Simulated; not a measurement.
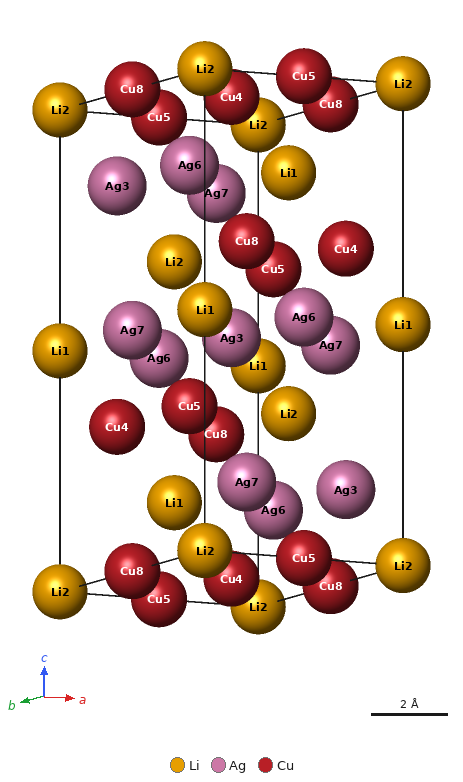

The structure as given in the input (spheres-only view of the cell 3 times as large as that of the calculation, set on its symmetry axes, seen at an oblique angle; atoms are numbered from 1 in the order of the input). An atom can appear more than once, as a periodic image.

**Geometry relaxation, with input and output: Li$_{2}$Cu$_{3}$Ag$_{3}$ (part 1 of 2)**

- system: Li$_{2}$Cu$_{3}$Ag$_{3}$ (8 atoms in the cell)
- method: DFT PBE, scalar-relativistic, plane waves, PAW, no spin polarisation

The structure derives from a Materials Project entry. It belongs to a series of runs on one base structure; here: 3 of 6 Ag sites taken by Cu, cell and atoms relaxed. Figures and captions count atoms from 1; the log counts them from 0 in places.

Input file
```yaml
crystal:
  lattice:
    - [-3.8630869446, 3.8630869446, 0.0]
    - [0.0, 3.8630869446, -3.8630869446]
    - [-3.8630869446, 0.0, -3.8630869446]
  atoms:
    - { symbol: Li, position: [0.5, 0.5, 0.5] }
    - { symbol: Li, position: [1.0, 0.0, 1.0] }
    - { symbol: Ag, position: [0.5, 0.0, 0.5] }
    - { symbol: Cu, position: [0.0, 0.5, 0.0] }
    - { symbol: Cu, position: [0.5, 0.5, 0.0] }
    - { symbol: Ag, position: [0.0, 0.0, 0.5] }
    - { symbol: Ag, position: [0.0, 0.5, 0.5] }
    - { symbol: Cu, position: [0.5, 0.0, 0.0] }
basis:
  ecutwfc: 420
kpoints:
  mp_grid: { grid: [8, 8, 8] }
hamiltonian:
  xc: pbe
scf:
  occupations: { method: gaussian, width: 0.1 }
output:
  forces: true
  stress: true
  eigenvalues: true
relax:
  adjacent_minimum: "off"
  f_tol: 0.015
  max_steps: 60
  cell: { stress_tol: 0.15 }
```

Machine: 1 thread of Arm Neoverse N1, 16 GiB of memory available, shared host.

Command:
```bash
dft run input.yaml --threads 1 --pin off --max-ram 2560MiB --backend cpu --events-out ev --progress --plain --runs-dir out
```

What the program printed
```
Engine: dft, aarch64-unknown-linux-gnu
Pseudopotentials: kind: paw
Pseudopotential: Li, paw, valence charge 3, recommended cutoff 420 eV (normal), Li.paw
Pseudopotential: Ag, paw, valence charge 19, recommended cutoff 420 eV (normal), Ag.paw
Pseudopotential: Cu, paw, valence charge 19, recommended cutoff 420 eV (normal), Cu.paw
Functional definition: PBE
  parameter kappa = 0.804
  parameter beta = 0.06672455060314922
  exchange = pbe_x(kappa = kappa, mu = beta*pi^2/3)
  correlation = pbe_c(beta = beta)
Crystal: 8 atoms, lattice volume = 115.301 Å³
Basis set: ecut = 420 eV, 2229 PW (Γ), exchange–correlation on 80×80×80 points (8 copies of the dense FFT grid, shifted against one another)
Bands: 72, of which v1, the nominal top of the filled ones, is band 60 counted from 1 (59 counted from 0)
Symmetry: 12 space group operations
Space group: R-3m (ITA 166), of the structure as read, at distance tolerance 4.9e-5 Å
k-points: 65 of 512
Non-local potential: Li, projectors of the file, l = 0: 3, l = 1: 2, l = 2: 1
Non-local potential: Ag, projectors of the file, l = 0: 3, l = 1: 2, l = 2: 2, l = 3: 1
Non-local potential: Cu, projectors of the file, l = 0: 3, l = 1: 2, l = 2: 3, l = 3: 1
PAW form: soft (Blöchl's): semilocal exchange-correlation on the pseudo side does not see the compensation charge
PAW one-centre angular grid: Li, 110 points (default); XC on 64 Gauss nodes
PAW one-centre angular grid: Ag, 590 points (default); XC on 64 Gauss nodes
PAW one-centre angular grid: Cu, 590 points (default); XC on 64 Gauss nodes
Initial density: superposition of atomic densities (neutral atoms: chi_scale 0, normalization atom), corrected by the library's trained network
Initial wavefunctions: pseudopotential atomic-orbital guess
Functional: x = pbe(κ = 0.804, μ = 0.2195149727645171), c = pbe(β = 0.06672455060314922)
SCF iter   1: F=—  HF=-43056.781120 eV  |F-HF|=—  |Δ(HF+E_count)|=         —  Δρ=1.06e-3  dr2=8.30e-4  ethr=1.77e-3  ⟨swp⟩=5.3  Hψ=14733  notcnv=0  defer=166
preconditioner: auto → Kerker (q_TF=auto, 2.747 Å⁻¹)  [metal: Δε(μ)=0.023 eV  Ē_g=9.053 eV  σ=0.100 eV  W_gap=0.13  n_scr=50 (ndim 8)  ℏωp=28.5 eV  f_vac=0.000  D(μ)=1.68/eV (n_scr^D=8)]
SCF iter   2: F=—  HF=-43056.781528 eV  |F-HF|=—  |Δ(HF+E_count)|=   4.08e-4  Δρ=5.35e-4  dr2=3.06e-4  ethr=6.91e-7  ⟨swp⟩=2.8  Hψ=10581  notcnv=0  defer=182
SCF iter   3: F=—  HF=-43056.781601 eV  |F-HF|=—  |Δ(HF+E_count)|=   7.26e-5  Δρ=2.91e-4  dr2=1.25e-4  ethr=2.55e-7  ⟨swp⟩=2.0  Hψ=6524  notcnv=0  defer=182
SCF iter   4: F=—  HF=-43056.781584 eV  |F-HF|=—  |Δ(HF+E_count)|=   1.70e-5  Δρ=7.95e-5  dr2=1.47e-5  ethr=1.04e-7  ⟨swp⟩=2.0  Hψ=5415  notcnv=0  defer=182
SCF iter   5: F=—  HF=-43056.781581 eV  |F-HF|=—  |Δ(HF+E_count)|=   3.06e-6  Δρ=3.41e-5  dr2=2.61e-6  ethr=1.23e-8  ⟨swp⟩=2.0  Hψ=6524  notcnv=0  defer=182
SCF iter   6: F=—  HF=-43056.781580 eV  |F-HF|=—  |Δ(HF+E_count)|=   5.59e-7  Δρ=1.48e-5  dr2=1.89e-7  ethr=2.18e-9  ⟨swp⟩=2.1  Hψ=6431  notcnv=0  defer=182
SCF iter   7: F=-43056.781580 eV  HF=-43056.781580 eV  |F-HF|=5.28e-9  |Δ(HF+E_count)|=   1.29e-8  Δρ=2.72e-6  dr2=1.14e-8  ethr=8.33e-11  ⟨swp⟩=9.4  Hψ=19009  notcnv=0
SCF 1 converged in 7 iterations: F = -43056.781580 eV  dr2 = 1.14e-8
  greatest PAW one-centre occupation: 1.001 electrons in one spin orbital (limit 2), on the Ag atom at site 6 (counted from 0), in its partial waves of l = 0
relax step   1: F+E_penalty+E_count = -43056.78158031 eV  Δ(F+E_penalty+E_count) = +0.000e0 eV  max|allowed force component| = 1.006e-28 eV/Å  Δτ_max = 0.0000 Å  P = +1.719 GPa  Ω = 115.301 Å³  (7 SCF iters, dr2 threshold 1.00e-7 eV, accepted)
Crystal: 8 atoms, lattice volume = 117.802 Å³
Basis set: ecut = 420 eV, 2265 PW (Γ), exchange–correlation on 80×80×80 points (8 copies of the dense FFT grid, shifted against one another)
Initial density: handed on by an earlier stage of this run
Initial wavefunctions: those handed on with the density
iter 1 solved again at ethr=2.31e-5 eV; its pass at ethr=3.10e-3 eV (dr2=2.77e-2 eV) is discarded
SCF iter   1: F=—  HF=-43056.809757 eV  |F-HF|=—  |Δ(HF+E_count)|=         —  Δρ=5.37e-3  dr2=2.82e-2  ethr=2.31e-5  ⟨swp⟩=2.1  Hψ=20544  notcnv=0
preconditioner: auto → Kerker (q_TF=auto, 2.737 Å⁻¹)  [metal: Δε(μ)=0.044 eV  Ē_g=8.962 eV  σ=0.100 eV  W_gap=0.24  n_scr=50 (ndim 8)  ℏωp=28.2 eV  f_vac=0.000  D(μ)=1.80/eV (n_scr^D=14)]
SCF iter   2: F=—  HF=-43056.805154 eV  |F-HF|=—  |Δ(HF+E_count)|=   4.60e-3  Δρ=1.40e-3  dr2=3.74e-3  ethr=2.31e-5  ⟨swp⟩=2.0  Hψ=5677  notcnv=0
SCF iter   3: F=—  HF=-43056.804156 eV  |F-HF|=—  |Δ(HF+E_count)|=   9.99e-4  Δρ=1.00e-3  dr2=1.67e-3  ethr=3.12e-6  ⟨swp⟩=2.6  Hψ=7706  notcnv=0
SCF iter   4: F=—  HF=-43056.803809 eV  |F-HF|=—  |Δ(HF+E_count)|=   3.47e-4  Δρ=3.15e-4  dr2=2.20e-4  ethr=1.39e-6  ⟨swp⟩=2.0  Hψ=5328  notcnv=0
SCF iter   5: F=—  HF=-43056.803760 eV  |F-HF|=—  |Δ(HF+E_count)|=   4.90e-5  Δρ=1.38e-4  dr2=3.72e-5  ethr=1.83e-7  ⟨swp⟩=2.2  Hψ=6204  notcnv=0
SCF iter   6: F=—  HF=-43056.803748 eV  |F-HF|=—  |Δ(HF+E_count)|=   1.13e-5  Δρ=4.65e-5  dr2=4.77e-6  ethr=3.10e-8  ⟨swp⟩=2.0  Hψ=6934  notcnv=0
SCF iter   7: F=-43056.803748 eV  HF=-43056.803748 eV  |F-HF|=2.78e-7  |Δ(HF+E_count)|=   4.23e-7  Δρ=1.80e-5  dr2=5.48e-7  ethr=6.67e-10  ⟨swp⟩=4.1  Hψ=18976  notcnv=0
SCF 2 converged in 7 iterations: F = -43056.803748 eV  dr2 = 5.48e-7
  greatest PAW one-centre occupation: 1.000 electrons in one spin orbital (limit 2), on the Ag atom at site 6 (counted from 0), in its partial waves of l = 0
relax step   2: F+E_penalty+E_count = -43056.80374762 eV  Δ(F+E_penalty+E_count) = -2.217e-2 eV  max|allowed force component| = 1.104e-28 eV/Å  Δτ_max = 0.0000 Å  P = -0.094 GPa  Ω = 117.802 Å³  energy of the carried Pulay correction = -9.478e-4 eV  (7 SCF iters, dr2 threshold 8.00e-7 eV, accepted)
Crystal: 8 atoms, lattice volume = 117.761 Å³
Basis set: ecut = 420 eV, 2295 PW (Γ), exchange–correlation on 80×80×80 points (8 copies of the dense FFT grid, shifted against one another)
iter 1 solved again at ethr=1.16e-7 eV; its pass at ethr=3.10e-3 eV (dr2=1.39e-4 eV) is discarded
SCF iter   1: F=—  HF=-43056.804762 eV  |F-HF|=—  |Δ(HF+E_count)|=         —  Δρ=1.97e-4  dr2=2.31e-5  ethr=1.16e-7  ⟨swp⟩=3.0  Hψ=20111  notcnv=0
preconditioner: auto → Kerker (q_TF=auto, 2.737 Å⁻¹)  [metal: Δε(μ)=0.019 eV  Ē_g=8.920 eV  σ=0.100 eV  W_gap=0.11  n_scr=50 (ndim 8)  ℏωp=28.2 eV  f_vac=0.000  D(μ)=1.75/eV (n_scr^D=14)]
SCF iter   2: F=—  HF=-43056.804758 eV  |F-HF|=—  |Δ(HF+E_count)|=   4.64e-6  Δρ=1.07e-4  dr2=6.82e-6  ethr=1.93e-8  ⟨swp⟩=1.2  Hψ=4975  notcnv=0
SCF iter   3: F=—  HF=-43056.804757 eV  |F-HF|=—  |Δ(HF+E_count)|=   1.45e-7  Δρ=3.94e-5  dr2=1.33e-6  ethr=5.69e-9  ⟨swp⟩=2.3  Hψ=7117  notcnv=0
iter 4 did not close the SCF: its close was put off for the readings that it lacked (scf_convergence_deferred on its scf_iter line)
SCF iter   4: F=-43056.804757 eV  HF=-43056.804757 eV  |F-HF|=9.81e-8  |Δ(HF+E_count)|=   1.44e-7  Δρ=1.31e-5  dr2=2.15e-7  ethr=1.11e-9  ⟨swp⟩=2.0  Hψ=5811  notcnv=0
iter 5 did not close the SCF: its close was put off for the readings that it lacked (scf_convergence_deferred on its scf_iter line)
SCF iter   5: F=-43056.804757 eV  HF=-43056.804757 eV  |F-HF|=1.98e-8  |Δ(HF+E_count)|=   2.16e-8  Δρ=3.92e-6  dr2=3.34e-8  ethr=1.79e-10  ⟨swp⟩=2.7  Hψ=7109  notcnv=0
SCF iter   6: F=-43056.804757 eV  HF=-43056.804757 eV  |F-HF|=1.55e-9  |Δ(HF+E_count)|=   8.03e-9  Δρ=1.10e-6  dr2=2.22e-9  ethr=2.79e-11  ⟨swp⟩=2.1  Hψ=12784  notcnv=0
SCF 3 converged in 6 iterations: F = -43056.804757 eV  dr2 = 2.22e-9
relax step   3: F+E_penalty+E_count = -43056.80475726 eV  Δ(F+E_penalty+E_count) = -1.010e-3 eV  max|allowed force component| = 5.811e-29 eV/Å  Δτ_max = 0.0000 Å  P = -0.066 GPa  Ω = 117.761 Å³  energy of the carried Pulay correction = -9.335e-4 eV  (6 SCF iters, dr2 threshold 6.59e-7 eV, accepted)
Crystal: 8 atoms, lattice volume = 117.663 Å³
Basis set: ecut = 420 eV, 2289 PW (Γ), exchange–correlation on 80×80×80 points (8 copies of the dense FFT grid, shifted against one another)
iter 1 solved again at ethr=4.76e-8 eV; its pass at ethr=3.10e-3 eV (dr2=5.71e-5 eV) is discarded
SCF iter   1: F=—  HF=-43056.804956 eV  |F-HF|=—  |Δ(HF+E_count)|=         —  Δρ=1.76e-4  dr2=2.91e-5  ethr=4.76e-8  ⟨swp⟩=3.0  Hψ=18767  notcnv=0
preconditioner: auto → Kerker (q_TF=auto, 2.737 Å⁻¹)  [metal: Δε(μ)=0.005 eV  Ē_g=8.924 eV  σ=0.100 eV  W_gap=0.03  n_scr=50 (ndim 8)  ℏωp=28.2 eV  f_vac=0.000  D(μ)=1.74/eV (n_scr^D=14)]
SCF iter   2: F=—  HF=-43056.804950 eV  |F-HF|=—  |Δ(HF+E_count)|=   6.32e-6  Δρ=7.14e-5  dr2=5.46e-6  ethr=2.42e-8  ⟨swp⟩=2.6  Hψ=7283  notcnv=0
SCF iter   3: F=—  HF=-43056.804949 eV  |F-HF|=—  |Δ(HF+E_count)|=   1.05e-6  Δρ=3.66e-5  dr2=1.53e-6  ethr=4.55e-9  ⟨swp⟩=2.6  Hψ=6926  notcnv=0
SCF iter   4: F=—  HF=-43056.804949 eV  |F-HF|=—  |Δ(HF+E_count)|=   2.07e-7  Δρ=1.13e-5  dr2=2.15e-7  ethr=1.28e-9  ⟨swp⟩=2.0  Hψ=5611  notcnv=0
iter 5 did not close the SCF: its close was put off for the readings that it lacked (scf_convergence_deferred on its scf_iter line)
SCF iter   5: F=-43056.804949 eV  HF=-43056.804949 eV  |F-HF|=1.80e-8  |Δ(HF+E_count)|=   3.31e-8  Δρ=4.23e-6  dr2=3.46e-8  ethr=1.79e-10  ⟨swp⟩=2.4  Hψ=6511  notcnv=0
SCF iter   6: F=-43056.804949 eV  HF=-43056.804949 eV  |F-HF|=2.57e-9  |Δ(HF+E_count)|=   9.87e-9  Δρ=1.51e-6  dr2=4.81e-9  ethr=2.89e-11  ⟨swp⟩=2.0  Hψ=14317  notcnv=0
SCF 4 converged in 6 iterations: F = -43056.804949 eV  dr2 = 4.81e-9
  greatest PAW one-centre occupation: 1.000 electrons in one spin orbital (limit 2), on the Ag atom at site 2 (counted from 0), in its partial waves of l = 0
relax step   4: F+E_penalty+E_count = -43056.80494872 eV  Δ(F+E_penalty+E_count) = -1.915e-4 eV  max|allowed force component| = 3.040e-28 eV/Å  Δτ_max = 0.0000 Å  P = +0.001 GPa  Ω = 117.663 Å³  energy of the carried Pulay correction = -8.973e-4 eV  (6 SCF iters, dr2 threshold 1.13e-7 eV, accepted)
Initial wavefunctions: pseudopotential atomic-orbital guess (no wavefunctions were taken with the density)
iter 1 solved again at ethr=9.80e-9 eV; its pass at ethr=3.10e-3 eV (dr2=1.18e-5 eV) is discarded
SCF iter   1: F=—  HF=-43056.804568 eV  |F-HF|=—  |Δ(HF+E_count)|=         —  Δρ=4.30e-4  dr2=5.08e-6  ethr=9.80e-9  ⟨swp⟩=3.4  Hψ=27698  notcnv=0
preconditioner: auto → Kerker (q_TF=auto, 2.737 Å⁻¹)  [metal: Δε(μ)=0.005 eV  Ē_g=8.926 eV  σ=0.100 eV  W_gap=0.03  n_scr=50 (ndim 8)  ℏωp=28.2 eV  f_vac=0.000  D(μ)=1.74/eV (n_scr^D=14)]
SCF iter   2: F=—  HF=-43056.805418 eV  |F-HF|=—  |Δ(HF+E_count)|=   8.50e-4  Δρ=2.19e-4  dr2=1.34e-6  ethr=4.23e-9  ⟨swp⟩=1.2  Hψ=4704  notcnv=0
SCF iter   3: F=—  HF=-43056.805715 eV  |F-HF|=—  |Δ(HF+E_count)|=   2.96e-4  Δρ=9.19e-6  dr2=2.41e-8  ethr=1.11e-9  ⟨swp⟩=2.0  Hψ=6953  notcnv=0
SCF iter   4: F=—  HF=-43056.805715 eV  |F-HF|=—  |Δ(HF+E_count)|=   2.19e-7  Δρ=1.87e-6  dr2=2.62e-9  ethr=2.01e-11  ⟨swp⟩=2.0  Hψ=8573  notcnv=0
iter 5 did not close the SCF: its close was put off for the readings that it lacked (scf_convergence_deferred on its scf_iter line)
SCF iter   5: F=-43056.805715 eV  HF=-43056.805715 eV  |F-HF|=3.93e-10  |Δ(HF+E_count)|=    0.00e0  Δρ=5.94e-7  dr2=2.06e-10  ethr=2.19e-12  ⟨swp⟩=2.0  Hψ=5600  notcnv=0
SCF iter   6: F=-43056.805715 eV  HF=-43056.805715 eV  |F-HF|=2.18e-11  |Δ(HF+E_count)|=  4.87e-10  Δρ=2.24e-7  dr2=6.33e-11  ethr=1.00e-12  ⟨swp⟩=3.2  Hψ=13878  notcnv=0
SCF 5 converged in 6 iterations: F = -43056.805715 eV  dr2 = 6.33e-11
  greatest PAW one-centre occupation: 1.001 electrons in one spin orbital (limit 2), on the Ag atom at site 2 (counted from 0), in its partial waves of l = 0
relax step   5: F+E_penalty+E_count = -43056.80571492 eV  Δ(F+E_penalty+E_count) = -7.662e-4 eV  max|allowed force component| = 1.593e-28 eV/Å  Δτ_max = 0.0000 Å  P = -0.007 GPa  Ω = 117.663 Å³  stress off target by 6.92e-3 GPa  SCF on the basis re-selected at this cell (its energy is not comparable with the rows above)  (6 SCF iters)
```

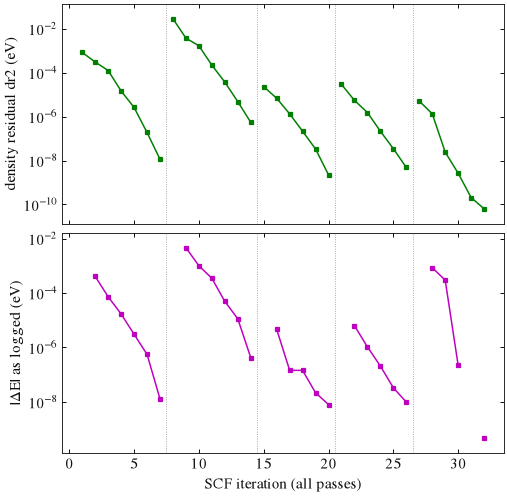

Convergence of the self-consistent field: density residual dr2 and size of the energy change against the SCF iteration. The dotted lines part the SCF passes of the relaxation: geometry steps, rejected trials and re-solves on a re-selected basis. The 5 passes take 6 to 7 iterations each, 32 in all.

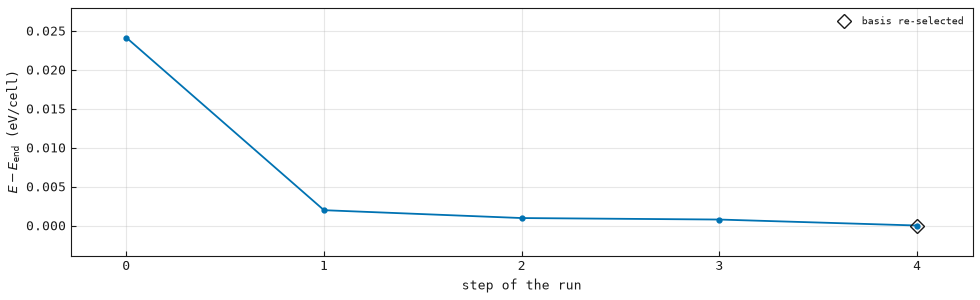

Progress of the relaxation, step by step (the first geometry is step 0 here and step 1 in the log).

The PBE cell relaxation behind this (8 atoms in its input) took 4.9 min of wall time on one thread of Arm Neoverse N1. The machine was shared, so the time is rough. The program was a development build.
